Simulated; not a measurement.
**Field-gradient calculation of Nb**

Nb (1 atom in the cell), computed with DFT, PBEsol, PAW with the program's default frozen-core files, scalar-relativistic, no spin polarisation.

The structure derives from an entry of the Crystallography Open Database. It belongs to a series of runs on one base structure; here: zz strain of -3 %, PAW files. Figures and captions count atoms from 1; the log counts them from 0 in places.

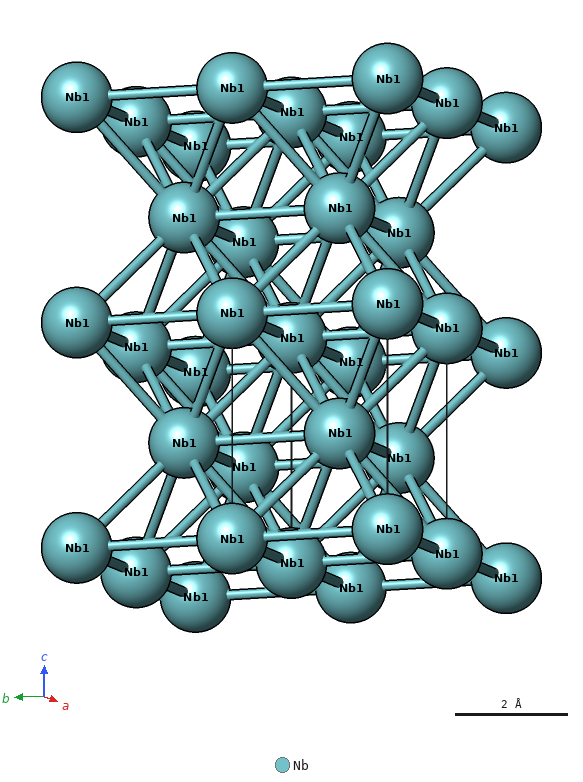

The structure as given in the input (ball-and-stick view of the cell 2 times as large as that of the calculation, set on its symmetry axes, repeated 2 × 2 × 2, seen at an oblique angle; atoms are numbered from 1 in the order of the input). Near neighbours in the crystal (not all of them lie inside the picture): Nb has 12 Nb at 2.95 to 2.99 Å.

Key numbers

- outcome: converged
- space group (tolerance 0.01 Å): I4/mmm (139)
- electrons treated: 13
- free energy: −4495.1289 eV
- Fermi energy: 17.596 eV
- pressure: −2.00 GPa
- field gradient V_zz (10²¹ V/m²): Nb 1.97
- largest force (length of the vector): under 0.001 eV/Å
- hardware: 1 thread of Arm Neoverse V2, 24 GiB of memory available, shared host
- wall time: 3.4 s
- peak memory: 0.36 GiB

Notes

The program warns: the field gradients leave out spin–orbit coupling.

The input
```yaml
crystal:
  lattice:
    - [0.0, 2.115, 2.05155]
    - [2.115, 0.0, 2.05155]
    - [2.115, 2.115, 0.0]
  atoms:
    - { symbol: Nb, position: [0.0, 0.0, 0.0] }
kpoints:
  mp_grid: { grid: [13, 13, 13] }
scf:
  occupations: { method: fermi_dirac, width: 0.08 }
hamiltonian:
  xc: pbesol
  pseudopotentials: { kind: paw }
output:
  forces: true
  stress: true
  eigenvalues: true
  efg: { contact_densities: true }
  write_density: true
  write_potential: true
  elf: true
  volumetric_format: npy
```

Command:
```bash
dft run input.yaml --threads 1 --pin off --max-ram 3072MiB --backend cpu --events-out ev --progress --plain --runs-dir out
```

What the program printed
```
Nb: output.efg is read without spin–orbit coupling, which moves field gradients at and beside such atoms by some per cent and up to a factor of two; PAW files take it under magnetization.noncollinear and magnetization.spin_orbit
Engine: dft, aarch64-unknown-linux-gnu
Pseudopotentials: kind: paw
Pseudopotential: Nb, paw, valence charge 13, recommended cutoff 420 eV (normal), Nb.paw
Functional definition: PBEsol
  exchange = pbesol_x
  correlation = pbesol_c
Crystal: 1 atoms, lattice volume = 18.354 Å³
Basis set: ecut = 420 eV, 339 PW (Γ), exchange–correlation on 40×40×40 points (8 copies of the dense FFT grid, shifted against one another)
Bands: 11, of which v1, the nominal top of the filled ones, is band 7 counted from 1 (6 counted from 0)
Symmetry: 16 space group operations
Space group: I4/mmm (ITA 139), of the structure as read, at distance tolerance 2.6e-5 Å
k-points: 196 of 2197
Non-local potential: Nb, projectors of the file, l = 0: 3, l = 1: 2, l = 2: 2, l = 3: 1
PAW form: soft (Blöchl's): semilocal exchange-correlation on the pseudo side does not see the compensation charge
PAW frozen core: Nb, regenerated for the run's functional, and the local potential with it (the file was generated under x = pbe(κ = 0.804, μ = 0.2195149727645171), c = pbe(β = 0.06672455060314922))
PAW one-centre angular grid: Nb, 590 points (default); XC on 64 Gauss nodes
Initial density: superposition of atomic densities (neutral atoms: chi_scale 0, normalization atom), corrected by the library's trained network
Initial wavefunctions: pseudopotential atomic-orbital guess
Functional: x = pbesol(κ = 0.804, μ = 0.12345679012345678), c = pbesol(β = 0.046)
SCF iter   1: F=—  HF=-4495.129363 eV  |F-HF|=—  |Δ(HF+E_count)|=         —  Δρ=4.59e-3  dr2=1.98e-3  ethr=1.77e-3  ⟨swp⟩=5.0  Hψ=12595  notcnv=0
preconditioner: auto → none  [metal: Δε(μ)=0.027 eV  Ē_g=7.303 eV  σ=0.080 eV  W_gap=0.09  n_scr=0 (ndim 8)  ℏωp=19.4 eV  f_vac=0.000  D(μ)=1.52/eV (n_scr^D=14)]
SCF iter   2: F=—  HF=-4495.128924 eV  |F-HF|=—  |Δ(HF+E_count)|=   4.39e-4  Δρ=2.10e-3  dr2=2.19e-4  ethr=1.52e-5  ⟨swp⟩=2.3  Hψ=4573  notcnv=0
SCF iter   3: F=—  HF=-4495.128925 eV  |F-HF|=—  |Δ(HF+E_count)|=   1.39e-6  Δρ=6.32e-4  dr2=2.04e-5  ethr=1.69e-6  ⟨swp⟩=1.0  Hψ=2149  notcnv=0
SCF iter   4: F=—  HF=-4495.128927 eV  |F-HF|=—  |Δ(HF+E_count)|=   1.75e-6  Δρ=4.48e-5  dr2=1.24e-7  ethr=1.57e-7  ⟨swp⟩=1.6  Hψ=2928  notcnv=0
iter 5 did not close the SCF: its close was put off for the readings that it lacked (scf_convergence_deferred on its scf_iter line)
SCF iter   5: F=-4495.128927 eV  HF=-4495.128927 eV  |F-HF|=1.12e-9  |Δ(HF+E_count)|=   5.44e-8  Δρ=5.77e-6  dr2=1.74e-9  ethr=9.52e-10  ⟨swp⟩=2.0  Hψ=3294  notcnv=0
SCF iter   6: F=-4495.128927 eV  HF=-4495.128927 eV  |F-HF|=4.55e-12  |Δ(HF+E_count)|=   1.28e-9  Δρ=5.46e-7  dr2=1.45e-11  ethr=1.34e-11  ⟨swp⟩=4.1  Hψ=9651  notcnv=0
SCF 1 converged in 6 iterations: F = -4495.128927 eV  dr2 = 1.45e-11
  greatest PAW one-centre occupation: 0.998 electrons in one spin orbital (limit 2), on the Nb atom at site 0 (counted from 0), in its partial waves of l = 0
SCF converged after 6 iterations
Free energy (F): -4495.128927 eV
Harris-Foulkes:  -4495.128927 eV  (|F-HF|=4.55e-12)
Internal energy: -4495.096867 eV  (E = F + TS)
E sigma→0 (E₀):  -4495.112897 eV
Entropy (-TS):   -0.032060 eV (-32.060 meV/atom)
Fermi energy:    17.595935 eV
--- Per-component energies (eV) ---
  E_band       = -73.460365
  E_kinetic    = 394.568626
  E_local      = -705.641169  (includes V_loc(G=0)·N_el)
  E_nonlocal   = 121.435778
  E_hartree    = 218.604614
  E_xc         = -174.251748
  E_vxc        = -212.188201  (∫ρ·V_xc dr)
  E_paw        = -3017.711777  (= ΣΔE_a)
  E_vpaw       = -108.844592  (= ΣTr[D̂ρ^β])
  E_aug_tail   = 0.000007  (compensation charges beyond the density's cutoff)
  E_ewald      = -1332.289906
  E_core_change = 0.188709  (= ΣΔE_core)
  E_smearing   = -0.032060  (= −TS)
  E_closure    = -0.000000  (closes the sum)
  Σ components = -4495.128927   (vs F -4495.128927, Δ=0.00e0)
--- Forces (eV/Å), atoms counted from 1 ---
  atom   1  Nb     0.00000000     0.00000000     0.00000000
  max |Σ_I F_I| component: 5.78e-34 eV/Å
--- Stress (GPa, compression-positive) ---
        0.945877       0.000000       0.000000
        0.000000       0.945877       0.000000
        0.000000       0.000000      -7.881717
  P = ⅓ Tr σ = -1.9967 GPa (-19.967 kbar)
--- PAW observables at the nuclei: V_zz in 10²¹ V/m², potentials from the cell's mean, atoms counted from 1 ---
  atom   1  Nb V_zz =    +1.973111   η = 0.0000   by run symmetry: allowed
            electrostatic potential = -6144.525466 V   contact ρ = 540052.616723 e/Å³
--- Band table (eV; the first three rows and the last of 196) ---
  k-point 0: bands = ["-37.0220", "-12.4018", "-12.4018", "-12.4011", "11.3501", "17.5925", "17.5925", "17.9485", "20.1354", "20.6079", "29.4197"]
  k-point 1: bands = ["-37.0099", "-12.4807", "-12.4131", "-12.4095", "11.5754", "17.4860", "17.6939", "17.9843", "20.0574", "20.5028", "29.8699"]
  k-point 2: bands = ["-36.9763", "-12.6962", "-12.4442", "-12.4320", "12.1921", "17.1442", "17.9006", "18.1790", "19.9690", "20.3187", "30.8459"]
  k-point 195: bands = ["-36.7211", "-13.5849", "-12.9315", "-12.8905", "13.5336", "14.2541", "20.8518", "22.0888", "22.9304", "24.0032", "28.2525"]
```

File rho_z.tsv
```
# z_ang	rho[e/angstrom^3]
# format = dft-planar-average/11
# lattice	0.000000000	2.115000000	2.051550000
# lattice	2.115000000	0.000000000	2.051550000
# lattice	2.115000000	2.115000000	0.000000000
# sites	1
# site	41	0.000000000	0.000000000	0.000000000
0.000000	1.308380e0
0.149553	1.280621e0
0.299106	1.191218e0
0.448659	1.035954e0
0.598212	8.344352e-1
0.747765	6.288857e-1
0.897319	4.598709e-1
1.046872	3.454752e-1
1.196425	2.807944e-1
1.345978	2.505086e-1
1.495531	2.418727e-1
1.645084	2.505086e-1
1.794637	2.807944e-1
1.944190	3.454752e-1
2.093743	4.598709e-1
2.243296	6.288857e-1
2.392849	8.344352e-1
2.542402	1.035954e0
2.691956	1.191218e0
2.841509	1.280621e0
```

File v_z.tsv
```
# z_ang	v_es[eV]	v_tot[eV]
# format = dft-planar-average/11
# xc	pbesol
# density_cutoff_ev	1680
# datasets	Nb=:simpson_from_first_knot:soft:shift=-741135
# lattice	0.000000000	2.115000000	2.051550000
# lattice	2.115000000	0.000000000	2.051550000
# lattice	2.115000000	2.115000000	0.000000000
# sites	1
# site	41	0.000000000	0.000000000	0.000000000
0.000000	-4.705959e0	-1.961061e1
0.149553	-4.099535e0	-1.889454e1
0.299106	-2.349921e0	-1.681346e1
0.448659	3.456403e-1	-1.357236e1
0.598212	3.684882e0	-9.519038e0
0.747765	7.278909e0	-5.125331e0
0.897319	1.068784e1	-9.363006e-1
1.046872	1.350547e1	2.538707e0
1.196425	1.547676e1	4.964251e0
1.345978	1.656583e1	6.272328e0
1.495531	1.689914e1	6.656981e0
1.645084	1.656583e1	6.272328e0
1.794637	1.547676e1	4.964251e0
1.944190	1.350547e1	2.538707e0
2.093743	1.068784e1	-9.363006e-1
2.243296	7.278909e0	-5.125331e0
2.392849	3.684882e0	-9.519038e0
2.542402	3.456403e-1	-1.357236e1
2.691956	-2.349921e0	-1.681346e1
2.841509	-4.099535e0	-1.889454e1
```

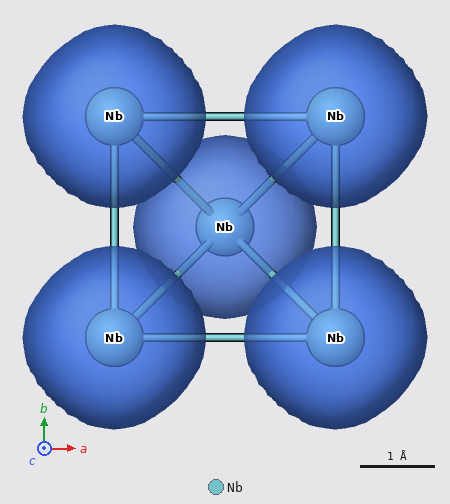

Isosurface of the valence electron density at 0.3 e/Å³ (blue), seen along the c axis. Sticks mark near contacts. The outline is the cell set on symmetry axes. At this value the density breaks into separate islands; it holds about 80 % of the electrons treated as valence (semicore included). It is pinched off along the Nb–Nb (2.95 Å) and Nb–Nb (2.99 Å) contacts. On the grid the lowest density along these lines, outside the cores, is 0.26 e/Å³ (Nb–Nb, 2.95 Å) and 0.25 e/Å³ (Nb–Nb, 2.99 Å). Core electrons are frozen (PAW), so the fields are smoothed inside the atomic spheres.

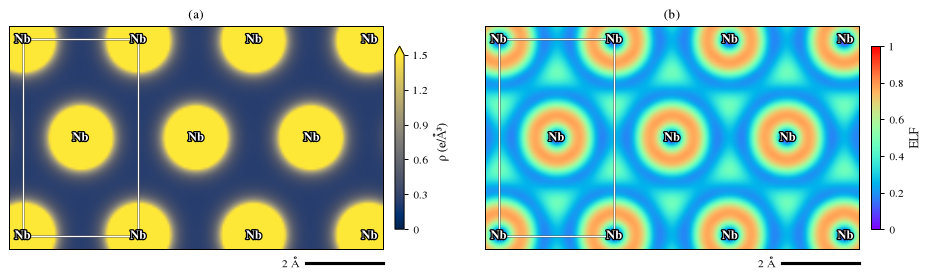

(a) valence electron density; (b) ELF on the (011̄) plane of the conventional cell. Nb–Nb (2.95 Å): the density is about 0.26 e/Å³ at the midpoint; the ELF is about 0.25 at the midpoint; no localised pair between them. Nb–Nb (2.99 Å): ρ is about 0.25 e/Å³ halfway; the ELF is about 0.25 at the midpoint; no localised pair between them. Away from the nuclei the density in this plane falls to 0.23 e/Å³ at its lowest. The strong features right at Nb lie inside the PAW spheres (semicore, d or f shells) and say nothing about bonding.

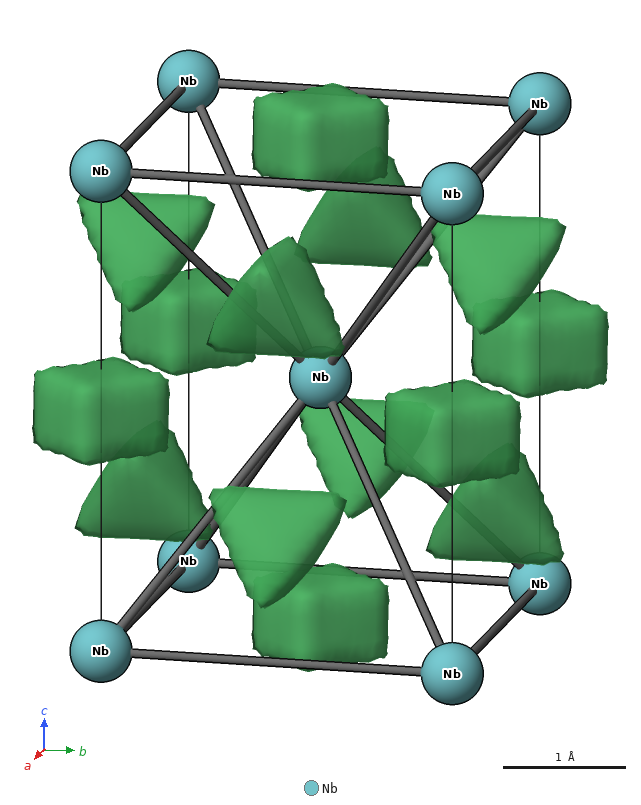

Isosurface of the ELF at 0.45 (green), seen slightly off an axis. Only the valence region is drawn (cores and ρ < 0.01 e/Å³ removed). Sticks mark near contacts. The outline is the cell set on symmetry axes. Along the contacts the grid gives the following. Nb–Nb (2.95 Å): the ELF is about 0.25 at the midpoint (no shared electron pair). Nb–Nb (2.99 Å): the ELF is about 0.25 at the midpoint; no shared electron pair.
